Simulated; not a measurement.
C4H7CuN2S: single-point calculation

System: C4H7CuN2S.
Method: RHF/STO-3G.

The geometry comes from this level: r2SCAN-D4/def2-SVP.

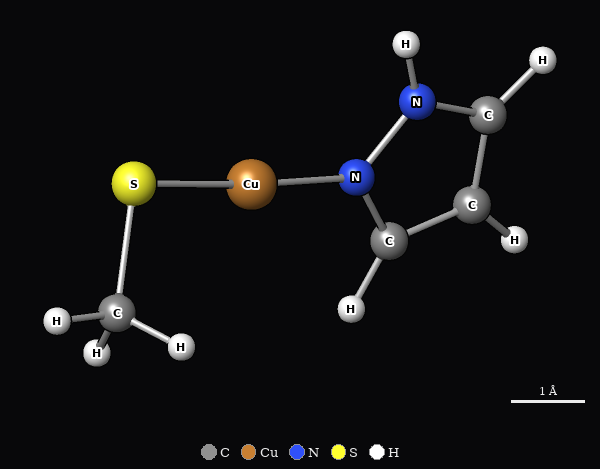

The structure (ball-and-stick view, seen at a tilt). Sticks mark near contacts.

The input:
```yaml
crystal:
  periodic: [false, false, false]
  atoms:
    - {symbol: C, position_ang: [-0.802862, -0.329219, 1.555030]}
    - {symbol: C, position_ang: [-0.438434, -0.486110, 2.905212]}
    - {symbol: C, position_ang: [0.941315, -0.630701, 2.891092]}
    - {symbol: C, position_ang: [-0.668639, 1.006571, -3.701374]}
    - {symbol: Cu, position_ang: [0.448417, -0.197503, -1.097871]}
    - {symbol: N, position_ang: [0.280990, -0.372857, 0.763449]}
    - {symbol: N, position_ang: [1.325588, -0.556232, 1.594399]}
    - {symbol: S, position_ang: [0.756750, -0.035514, -3.192258]}
    - {symbol: H, position_ang: [-1.787865, -0.191353, 1.111526]}
    - {symbol: H, position_ang: [-1.091325, -0.495607, 3.774824]}
    - {symbol: H, position_ang: [1.666168, -0.779497, 3.689115]}
    - {symbol: H, position_ang: [2.260877, -0.612379, 1.205138]}
    - {symbol: H, position_ang: [-1.634930, 0.519117, -3.497583]}
    - {symbol: H, position_ang: [-0.596569, 1.168123, -4.788436]}
    - {symbol: H, position_ang: [-0.659482, 1.993161, -3.212283]}
basis:
  gaussian: {orbitals: STO-3G}
hamiltonian: {xc: hf}
scf: {omitted_lower_state_checks: [starts]}
output: {orbitals: {seedname: orbitals}}
```

Run on 4 threads of Arm Neoverse V2, 23 GiB of memory available, shared host.

Command:
```bash
dft run in.yaml --threads 4 --pin off --events-out ev --progress --plain --max-ram 4787MiB
```

Log:
```
Functional definition: HF
  name "HF"
  cite "Fock, Z. Phys. 61, 126 (1930) doi:10.1007/BF01340294"
  parent pbe
  exchange = exact_x
  correlation = 0
these checks for a lower state are left out or cut short: starts
781 factors; integrals over basis functions are off by at most 4.6e-4 eV
mean field evaluation 1: about -61226.3127 eV, gradient 2.5e2 eV
mean field evaluation 2: about -61226.9717 eV, gradient 2.5e2 eV
mean field evaluation 4: about -61353.4197 eV, gradient 2.5e2 eV
mean field evaluation 8: about -61567.4004 eV, gradient 3.0e2 eV
mean field evaluation 16: about -61894.5059 eV, gradient 3.1e0 eV
mean field -61894.69528183 eV, -2274.5880978758 hartree, gradient 8.5e-6 eV, S^2 0.000000; 0 other end points of the search recorded, 0 dependent functions left out
reference -61894.69528183 eV, -2274.5880978758 hartree; 45, 45 occupied and 19, 19 virtual orbitals, 781 factors
Total energy: -61894.69528183 eV, -2274.5880978758 hartree
Checks for a lower state left out: starts
```

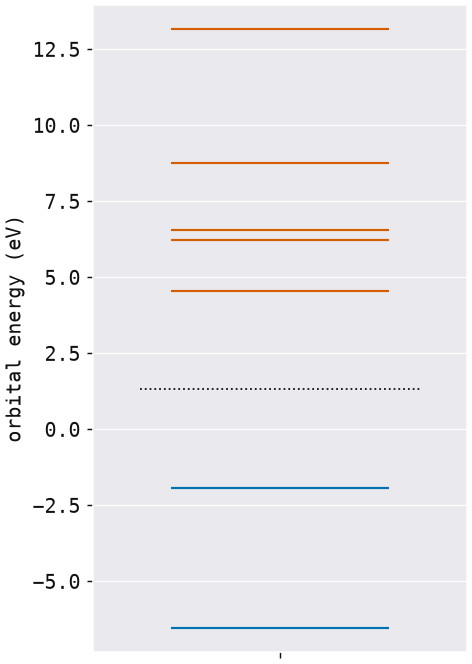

Orbital energies near the frontier; the dotted line parts filled from empty levels, and levels within 0.02 eV of each other stand side by side. Highest filled −1.93 eV, lowest empty 4.56 eV, 6.49 eV apart.

Key numbers:

- outcome: converged
- total energy: −61894.6953 eV
- SCF solution under orbital rotations: stable
- HOMO: −1.93 eV
- LUMO: 4.56 eV
- wall time: 0.75 s (CPU time 2.5 s)
- peak memory: 0.17 GiB
